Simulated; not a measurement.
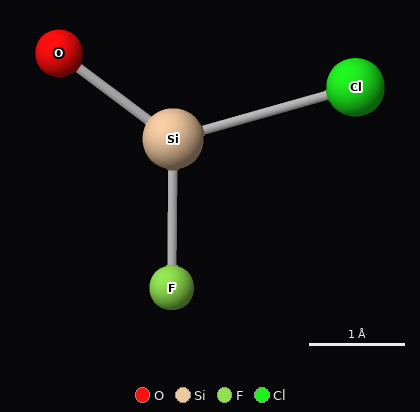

*The structure as given in the input (ball-and-stick view, seen on its broad side).*

Bond lengths as drawn: Cl–Si 2.00 Å, F–Si 1.57 Å and O–Si 1.50 Å.

**Single-point calculation of SiClOF**

The run: single-point calculation of SiClOF. Method and program: RKS wB97M-V/def2-TZVPP.

The geometry comes from this level: PBE0-D4/def2-TZVP.

## The program's output
```
Functional definition: wB97M-V
  name "wB97M-V"
  cite "Mardirossian & Head-Gordon, J. Chem. Phys. 144, 214110 (2016) doi:10.1063/1.4952647"
  cite "Becke, J. Chem. Phys. 107, 8554 (1997) doi:10.1063/1.475007"
  cite "Vydrov & Van Voorhis, J. Chem. Phys. 133, 244103 (2010) doi:10.1063/1.3521275"
  # Of w^i u^j: cxij and so on, Table III.
  parameter omega = 0.3/bohr
  parameter cx = 0.15
  parameter cx01 = 1.007
  parameter cx10 = 0.259
  parameter css00 = 0.443
  parameter css04 = -1.437
  parameter css10 = -4.535
  parameter css20 = -3.390
  parameter css43 = 4.278
  parameter cos00 = 1.000
  parameter cos10 = 1.358
  parameter cos20 = 2.924
  parameter cos21 = -8.812
  parameter cos60 = -1.390
  parameter cos61 = 9.142
  parameter b = 6.0
  parameter c = 0.01
  gx(w, u) = 1 - cx + cx01*u + cx10*w
  gss(w, u) = css00 + css04*u^4 + css10*w + css20*w^2 + css43*w^4*u^3
  gos(w, u) = cos00 + cos10*w + (cos20 + cos21*u)*w^2 + (cos60 + cos61*u)*w^6
  exchange = spin_sum(e_x_unif_sr(omega)*gx(b97_w, b97_u_x)) + cx*exact_x_sr(omega) + exact_x_lr(omega)
  correlation = spin_sum(e_c_pw_mod_same_spin*gss(b97_w, b97_u_same))
      + integral(e_c_pw_mod_opposite_spin*gos(b97_w_opposite, b97_u_opposite)) + vv10(b, c)
908 factors; their error is unknown
145 factors; integrals over basis functions are off by at most 5.0e-5 eV
mean field evaluation 1: about -25160.8635 eV, gradient 6.4e1 eV
mean field evaluation 2: about -25148.3399 eV, gradient 1.0e2 eV
mean field evaluation 4: about -25167.9266 eV, gradient 5.3e0 eV
mean field evaluation 8: about -25167.9974 eV, gradient 1.1e-1 eV
mean field evaluation 16: about -25167.9975 eV, gradient 1.1e-5 eV
mean field -25167.99748503 eV, -924.9068480933 hartree, gradient 1.1e-5 eV, S^2 0.000000; 0 other end points of the search recorded, 0 dependent functions left out
reference -25167.99752181 eV, -924.9068494451 hartree; 24, 24 occupied and 122, 122 virtual orbitals, 908 factors
Total energy: -25167.99752181 eV, -924.9068494451 hartree
```

This output came from the following input.

## Input file
```yaml
crystal:
  periodic: [false, false, false]
  atoms:
    - {symbol: O, position_ang: [1.119417, 0.749295, 0.979306]}
    - {symbol: Si, position_ang: [0.137860, 0.008981, 0.114288]}
    - {symbol: F, position_ang: [0.052932, -1.546452, -0.073571]}
    - {symbol: Cl, position_ang: [-1.310210, 0.788177, -1.020024]}
basis:
  gaussian: {orbitals: def2-TZVPP}
hamiltonian: {xc: {name: wB97M-V}}
```

Launched with:
```bash
dft run in.yaml --threads 2 --pin off --events-out ev --progress --plain --max-ram 4352MiB
```

## Summary

- outcome: converged
- total energy: −25167.9975 eV
- SCF solution under orbital rotations: stable
- hardware: 2 threads of Intel Xeon, 15 GiB of memory available, shared host
- wall time: 3.1 s (CPU time 5.8 s)
- peak memory: 0.37 GiB
